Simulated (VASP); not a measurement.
# CuCl (Nantokite): structure and properties in VASP, part 3 of 4

What structure does CuCl (Nantokite) take at this level, and what are its properties? The start is a cell from a database of measured crystal structures.

VASP 6.6.1; PBE with D3(BJ); plane waves and PAW (Cu, Cl).

So far, gap on the k-mesh (eV): step 2 (relaxing cell and atoms (PBE + D3(BJ))) 0.629; step 3 (second relaxation) 0.628; step 6 (total and projected DOS (PBE + D3(BJ))) 0.628. The relaxed cell has a = 5.331 Å (conventional setting).

The database entry behind the starting cell differs from later determinations by our own check (0.1 to 0.3 % short, probably kX units), so it need not match the best structure at ambient conditions.

## (7) Zone-centre phonons (PBE + D3(BJ))

Zone-centre modes test whether the atoms sit at a minimum within this cell. IBRION = 6 takes the force constants from differences of forces between displaced cells, so the forces must be tight.

INCAR reads:

```
SYSTEM = CuCl
PREC = Accurate
ENCUT = 400
EDIFF = 1E-08
NELM = 100
ISMEAR = 0
SIGMA = 0.05
LREAL = .FALSE.
ALGO = Normal
GGA = PE
IVDW = 12
NBANDS = 15
LASPH = .TRUE.
LORBIT = 11
LWAVE = .FALSE.
LCHARG = .FALSE.
KPAR = 2
IBRION = 6
NFREE = 2
POTIM = 0.015
ISIF = 2
NSW = 1
```

POSCAR reads:

```
CuCl
1.0
    0.0000000000      2.6656685603      2.6656685603
    2.6656685603      0.0000000000      2.6656685603
    2.6656685603      2.6656685603      0.0000000000
Cu Cl
1 1
Direct
    0.0000000000      0.0000000000      0.0000000000
    0.2500000000      0.2500000000      0.2500000000
```

KPOINTS reads:

```
Automatic mesh
0
Gamma
7 7 7
0 0 0
```

PAW data sets: Cu and Cl (PBE family, release 64).

The run is started by

```bash
mpirun -np 2 vasp_std
```

What it wrote:

```text
[... set-up lines as in an earlier step ...]
 entering main loop
       N       E                     dE             d eps       ncg     rms          rms(c)
[... 12 cycles as in an earlier step ...]
DAV:  13    -0.632264916867E+01    0.13730E-07   -0.24028E-06   928   0.281E-02    0.292E-03
DAV:  14    -0.632264926089E+01   -0.92220E-07   -0.21524E-07   984   0.741E-03    0.200E-03
DAV:  15    -0.632264921853E+01    0.42359E-07   -0.28715E-08   719   0.385E-03    0.958E-04
DAV:  16    -0.632264918773E+01    0.30802E-07   -0.89730E-09   524   0.185E-03    0.178E-04
DAV:  17    -0.632264918540E+01    0.23329E-08   -0.50053E-09   349   0.541E-04
   1 F= -.69104552E+01 E0= -.69104552E+01  d E =-.832061E-15
 Found     2 degrees of freedom:
 Finite differences POTIM= 0.01500 DOF=   2
 bond charge predicted
       N       E                     dE             d eps       ncg     rms          rms(c)
DAV:   1    -0.632136054374E+01    0.12886E-02   -0.13056E+00  1920   0.779E+00    0.811E-02
DAV:   2    -0.632240975638E+01   -0.10492E-02   -0.10619E-02  2653   0.985E-01    0.433E-02
DAV:   3    -0.632240012083E+01    0.96355E-05   -0.17992E-04  2777   0.215E-01    0.282E-02
DAV:   4    -0.632239639293E+01    0.37279E-05   -0.77562E-06  2278   0.213E-02    0.201E-02
DAV:   5    -0.632239275289E+01    0.36400E-05   -0.12072E-05  2957   0.432E-02    0.253E-03
DAV:   6    -0.632239269078E+01    0.62105E-07   -0.34261E-07  2931   0.670E-03    0.207E-03
DAV:   7    -0.632239264190E+01    0.48885E-07   -0.71925E-08  2507   0.268E-03    0.820E-04
DAV:   8    -0.632239263737E+01    0.45341E-08   -0.14548E-08  1409   0.272E-03
   2 F= -.69102004E+01 E0= -.69102004E+01  d E =-.464126E-14
[...]
3 F= -.69102009E+01 E0= -.69102009E+01  d E =-.464379E-14
[...]
4 F= -.69102053E+01 E0= -.69102053E+01  d E =-.462074E-14
 Finite differences progress:
  Degree of freedom:   2/  2
  Displacement:        1/  2
  Total:               3/  4
 bond charge predicted
       N       E                     dE             d eps       ncg     rms          rms(c)
DAV:   1    -0.631465202553E+01    0.77455E-02   -0.77850E-01  1936   0.516E+00    0.265E-01
DAV:   2    -0.632249464039E+01   -0.78426E-02   -0.81935E-02  2803   0.229E+00    0.838E-02
DAV:   3    -0.632244390887E+01    0.50732E-04   -0.79133E-04  2327   0.193E-01    0.567E-02
DAV:   4    -0.632239488828E+01    0.49021E-04   -0.25540E-04  2469   0.138E-01    0.214E-02
DAV:   5    -0.632239804742E+01   -0.31591E-05   -0.61347E-05  2445   0.806E-02    0.133E-02
DAV:   6    -0.632239749460E+01    0.55282E-06   -0.18996E-06  2883   0.198E-02    0.804E-03
DAV:   7    -0.632239707367E+01    0.42093E-06   -0.87270E-07  2530   0.809E-03    0.277E-03
DAV:   8    -0.632239700951E+01    0.64159E-07   -0.40497E-07  2737   0.512E-03    0.461E-04
DAV:   9    -0.632239701096E+01   -0.14447E-08   -0.53501E-08  2039   0.157E-03
   5 F= -.69102048E+01 E0= -.69102048E+01  d E =-.462964E-14
 Finite differences progress:
  Degree of freedom:   2/  2
  Displacement:        2/  2
  Total:               4/  4
```

The job ended after 57 s (2 MPI ranks of Intel Xeon Platinum 8259CL at 2.50GHz (Skylake/Cascade Lake), shared host; peak memory 0.35 GiB).

Parts of OUTCAR (step 7):

```text
   NELECT =      18.0000    total number of electrons

 Edisp (eV)   -0.58781

 E-fermi :   4.6033

 k-point     1 :       0.0000    0.0000    0.0000
  band No.  band energies     occupation
    ...
      5       2.7117      2.00000
      6       2.7120      2.00000
      7       4.3273      2.00000
      8       4.3431      2.00000
      9       4.3602      2.00000
     10       4.9738      0.00000
     11      11.0852      0.00000
     12      11.0856      0.00000
     13      11.0869      0.00000
     14      16.1580      0.00000
    ...

 Edisp (eV)   -0.58781

  Total      -0.00183    -0.00024    -0.00024     0.00000     0.06420     0.00000
  in kB      -0.07758    -0.01006    -0.01006     0.00000     2.71531     0.00000
  external pressure =       -0.03 kB  Pullay stress =        0.00 kB

 POSITION                                       TOTAL-FORCE (eV/Angst)
 -----------------------------------------------------------------------------------
      0.00000      0.00000      0.00000        -0.033359      0.000000      0.000000
      1.31783      1.33283      1.33283         0.033359      0.000000      0.000000
 -----------------------------------------------------------------------------------
    total drift:                               -0.000060     -0.000000     -0.000000

  FREE ENERGIE OF THE ION-ELECTRON SYSTEM (eV)
  ---------------------------------------------------
  free  energy   TOTEN  =        -6.9102048007 eV

  energy  without entropy=       -6.9102048007  energy(sigma->0) =       -6.91020480

 Eigenvectors and eigenvalues of the dynamical matrix
 ----------------------------------------------------

   1 f  =    4.898529 THz    30.778367 2PiTHz  163.397350 cm-1    20.258680 meV
             X         Y         Z           dx          dy          dz
      0.000000  0.000000  0.000000    -0.600819   -0.000000    0.000000
      1.332834  1.332834  1.332834     0.799385   -0.000000    0.000000

   2 f  =    4.898529 THz    30.778367 2PiTHz  163.397350 cm-1    20.258680 meV
             X         Y         Z           dx          dy          dz
      0.000000  0.000000  0.000000     0.000000    0.600819   -0.000000
      1.332834  1.332834  1.332834     0.000000   -0.799385   -0.000000

   3 f  =    4.898529 THz    30.778367 2PiTHz  163.397350 cm-1    20.258680 meV
             X         Y         Z           dx          dy          dz
      0.000000  0.000000  0.000000     0.000000    0.000000   -0.600819
      1.332834  1.332834  1.332834     0.000000    0.000000    0.799385

   4 f/i=    0.014643 THz     0.092005 2PiTHz    0.488437 cm-1     0.060558 meV
             X         Y         Z           dx          dy          dz
      0.000000  0.000000  0.000000     0.230450    0.093036    0.759772
      1.332834  1.332834  1.332834     0.173207    0.069926    0.571046

   5 f/i=    0.014643 THz     0.092005 2PiTHz    0.488437 cm-1     0.060558 meV
             X         Y         Z           dx          dy          dz
      0.000000  0.000000  0.000000    -0.413795    0.682666    0.041916
      1.332834  1.332834  1.332834    -0.311009    0.513093    0.031504

   6 f/i=    0.014643 THz     0.092005 2PiTHz    0.488437 cm-1     0.060558 meV
             X         Y         Z           dx          dy          dz
      0.000000  0.000000  0.000000     0.643959    0.405373   -0.244961
      1.332834  1.332834  1.332834     0.484000    0.304679   -0.184113

 ELASTIC MODULI CONTR FROM IONIC RELAXATION (kBar)
 Direction    XX          YY          ZZ          XY          YZ          ZX
 --------------------------------------------------------------------------------
 XX          -0.0000     -0.0000     -0.0000      0.0000     -0.0000     -0.0000
 YY          -0.0000     -0.0000     -0.0000      0.0000      0.0000      0.0000
 ZZ          -0.0000     -0.0000     -0.0000      0.0000      0.0000     -0.0000
 XY           0.0000      0.0000      0.0000   -346.3219     -0.0000     -0.0000
 YZ          -0.0000      0.0000      0.0000     -0.0000   -346.3219     -0.0000
 ZX          -0.0000      0.0000     -0.0000     -0.0000     -0.0000   -346.3219
 --------------------------------------------------------------------------------

[... 8 parts as in an earlier step ...]

[... 9 further parts left out ...]
```

CONTCAR:

```
CuCl
   1.00000000000000
     0.0000000000000000    2.6656685602999999    2.6656685602999999
     2.6656685602999999    0.0000000000000000    2.6656685602999999
     2.6656685602999999    2.6656685602999999    0.0000000000000000
  Cu              Cl
     1     1
Direct
     0.0000000000000000    0.0000000000000000    0.0000000000000000
     0.2528135530844674    0.2471864469155326    0.2471864469155326
```

The last energy, forces, stress and levels in OUTCAR belong to the last displaced cell, not to the cell of POSCAR.

This step gave:

- bands: 15
- irreducible k-points: 20
- pressure of the cell: -0.008339 GPa
- largest force of the cell: 0 eV/Å

Transverse limit, no LO-TO splitting. The modes at Γ (shares of kinetic energy by element, %):

| mode | frequency (cm⁻¹) | symmetry | Cu % | Cl % |
| --- | --- | --- | --- | --- |
| 1 | -0.5 | acoustic | 64 | 36 |
| 2 | -0.5 | acoustic | 64 | 36 |
| 3 | -0.5 | acoustic | 64 | 36 |
| 4 | 163.4 | T2 | 36 | 64 |
| 5 | 163.4 | T2 | 36 | 64 |
| 6 | 163.4 | T2 | 36 | 64 |

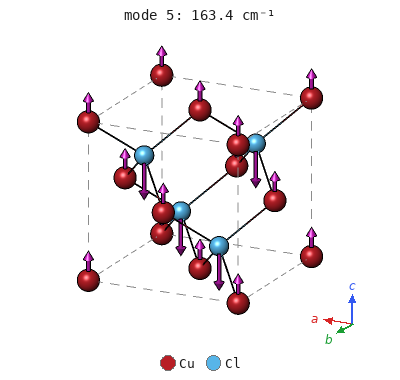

Displacement patterns of mode 5 at Γ; arrows are exaggerated. Bonds to atoms that aren't drawn are left out. Some periodic images of atoms are drawn too.

The three acoustic modes lie within 0.5 cm⁻¹ of zero, and all others are real. By the characters of their eigenvectors the optical modes sort into (cm⁻¹) Raman active: T2 163; infrared active: T2 163.

## (8) Optical spectrum (PBE + D3(BJ))

LOPTICS sums transitions from filled to empty bands. The mesh is finer than in the run before. NBANDS is raised for it.

INCAR reads:

```
SYSTEM = CuCl
PREC = Accurate
ENCUT = 400
EDIFF = 1E-06
NELM = 100
ISMEAR = 0
SIGMA = 0.05
LREAL = .FALSE.
ALGO = Normal
GGA = PE
IVDW = 12
NBANDS = 25
LASPH = .TRUE.
LORBIT = 11
LWAVE = .FALSE.
LCHARG = .FALSE.
KPAR = 2
LOPTICS = .TRUE.
NEDOS = 1500
CSHIFT = 0.1
```

POSCAR is that of step 7.

KPOINTS reads:

```
Automatic mesh
0
Gamma
11 11 11
0 0 0
```

The run is started by

```bash
mpirun -np 2 vasp_std
```

What it wrote:

```text
[... set-up lines as in an earlier step ...]
 entering main loop
       N       E                     dE             d eps       ncg     rms          rms(c)
DAV:   1     0.105681015089E+03    0.10568E+03   -0.65781E+03  3138   0.738E+02
DAV:   2     0.290715423514E+01   -0.10277E+03   -0.88968E+02  3084   0.189E+02
DAV:   3    -0.638338411341E+01   -0.92905E+01   -0.89912E+01  3441   0.555E+01
DAV:   4    -0.654559929178E+01   -0.16222E+00   -0.16193E+00  3300   0.718E+00
DAV:   5    -0.654851712439E+01   -0.29178E-02   -0.29175E-02  3574   0.106E+00    0.556E+00
DAV:   6    -0.641945771629E+01    0.12906E+00   -0.78622E-01  3563   0.215E+01    0.329E+00
DAV:   7    -0.632625554275E+01    0.93202E-01   -0.27046E-01  3430   0.119E+01    0.199E+00
DAV:   8    -0.632303219884E+01    0.32233E-02   -0.12302E-02  4413   0.983E-01    0.573E-01
DAV:   9    -0.632302209224E+01    0.10107E-04   -0.19704E-03  4099   0.814E-01    0.676E-02
DAV:  10    -0.632304031103E+01   -0.18219E-04   -0.29102E-04  4303   0.244E-01    0.397E-02
DAV:  11    -0.632308556836E+01   -0.45257E-04   -0.51682E-05  3154   0.638E-02    0.242E-02
DAV:  12    -0.632308666368E+01   -0.10953E-05   -0.34710E-06  3592   0.102E-02    0.831E-03
DAV:  13    -0.632308708970E+01   -0.42602E-06   -0.32715E-07  2564   0.377E-03
   1 F= -.69108931E+01 E0= -.69108931E+01  d E =-.113183E-12
 optical routines
 imaginary and real dielectric function
 recalculating local potential from charge density
 direction            1
 direction            2
 direction            3
```

It took 26 s on 2 MPI ranks; peak memory 0.39 GiB; 45 s of CPU time.

OUTCAR, selected parts (step 8):

```text
   k-points           NKPTS =     56   k-points in BZ     NKDIM =     56   number of bands    NBANDS=     25

   NELECT =      18.0000    total number of electrons

 E-fermi :   4.5684

 k-point     1 :       0.0000    0.0000    0.0000
  band No.  band energies     occupation
    ...
      5       2.7118      2.00000
      6       2.7118      2.00000
      7       4.3439      2.00000
      8       4.3439      2.00000
      9       4.3439      2.00000
     10       4.9722      0.00000
     11      11.0853      0.00000
     12      11.0853      0.00000
     13      11.0853      0.00000
     14      16.1588      0.00000
    ...

 Edisp (eV)   -0.58781

  Total      -0.02763    -0.02763    -0.02763     0.00000     0.00000    -0.00000
  in kB      -1.16853    -1.16853    -1.16853     0.00000     0.00000    -0.00000
  external pressure =       -1.17 kB  Pullay stress =        0.00 kB

  FREE ENERGIE OF THE ION-ELECTRON SYSTEM (eV)
  ---------------------------------------------------
  free  energy   TOTEN  =        -6.9108930570 eV

  energy  without entropy=       -6.9108930570  energy(sigma->0) =       -6.91089306

 plasma frequency squared (from intraband transitions) (eV^2)
  --------------------------------------------------------------------------------------
       0.000      -0.000       0.000
      -0.000       0.000       0.000
       0.000       0.000       0.000

[... 9 parts as in an earlier step ...]

[... 8 further parts left out ...]
```

With so small a gap the low-energy part of the spectrum hangs on the few k-points near the gap and is not converged. These are independent-particle spectra without excitons or local fields, and fine structure depends on the mesh and on CSHIFT.

This step gave:

| Item | Value |
| --- | --- |
| SCF cycles | 13 |
| bands | 25 |
| irreducible k-points | 56 |
| Fermi energy | 4.568 eV |
| pressure | -0.1169 GPa |
| gap on the k-mesh | 0.6283 eV |
| least direct gap on the k-mesh | 0.6283 eV |

The imaginary dielectric function, xx has structure finer than the step of the table below, so its rows give means over 2 eV, whole bins alone (the curve runs from 0 to 25.0 eV). Peaks (eV: height): 1.1: 1.49, 2.0: 1.35, 6.2: 5.46, 8.8: 6.10, 9.5: 5.32, 12.3: 4.19.

The imaginary dielectric function, xx by photon energy; means over each step:

| photon energy (eV) | imaginary dielectric function, xx |
| --- | --- |
| 2 | 0.909 |
| 4 | 1.75 |
| 6 | 3.96 |
| 8 | 5.05 |
| 10 | 4.12 |
| 12 | 3.10 |
| 14 | 1.59 |
| 16 | 1.11 |
| 18 | 0.936 |
| 20 | 0.738 |
| 22 | 0.459 |

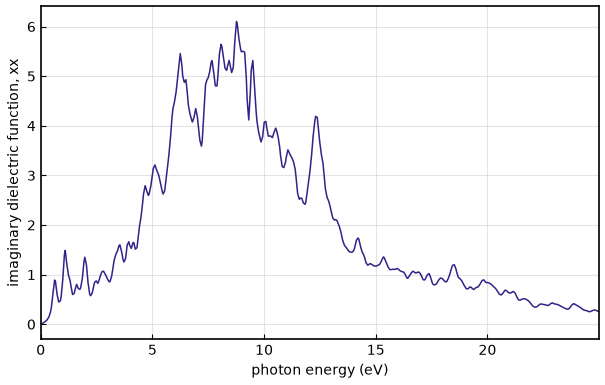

Imaginary dielectric function, xx against photon energy.

Table of real dielectric function, xx by photon energy:

| photon energy (eV) | real dielectric function, xx |
| --- | --- |
| 0 | 5.51 |
| 1 | 5.77 |
| 2 | 4.85 |
| 3 | 5.11 |
| 4 | 5.37 |
| 5 | 5.65 |
| 6 | 5.54 |
| 7 | 3.33 |
| 8 | 3.27 |
| 9 | 0.922 |
| 10 | 0.487 |
| 11 | 0.158 |
| 12 | 0.708 |
| 13 | -1.21 |
| 14 | -0.449 |
| 15 | -0.292 |
| 16 | -0.205 |
| 17 | -0.131 |
| 18 | 0.0627 |
| 19 | -0.114 |
| 20 | 2.9e-4 |
| 21 | 0.00188 |
| 22 | 0.00893 |
| 23 | 0.161 |
| 24 | 0.192 |

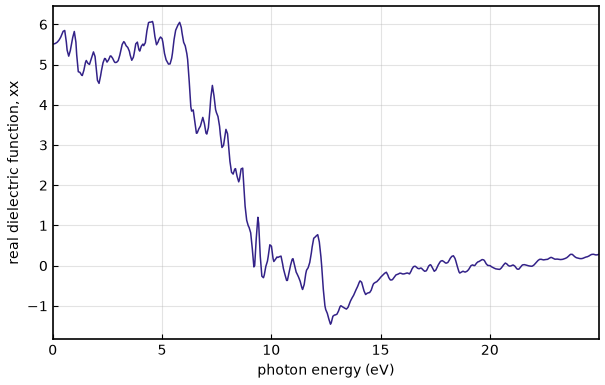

Real dielectric function, xx against photon energy.

The mean of ε2 over directions passes 5 % of its top at 0.47 eV, against a least direct gap of 0.63 eV on this mesh; what lies under the gap is the tail of the broadening by CSHIFT.

(Part 3 of 4 ends here.)

[Lines on the potential files, build, host, timing and source positions are cut from VASP's logs without a mark.]

[Logs are printed without paths, hosts, clocks, repeated set-up lines and the standing remarks that a program may print on its own settings, such as how far it seeks lower states.]

[Hosts, paths, dates, database ids (printed as entryN), source tags and the programs' standing remarks are cut or masked in the printed files.]

[A measured line is paired with the nearest computed mode of its activity, which favours agreement.]

[In band tables of VASP the shares of atoms and orbitals are scaled to a sum of 1 inside the atoms' spheres.]
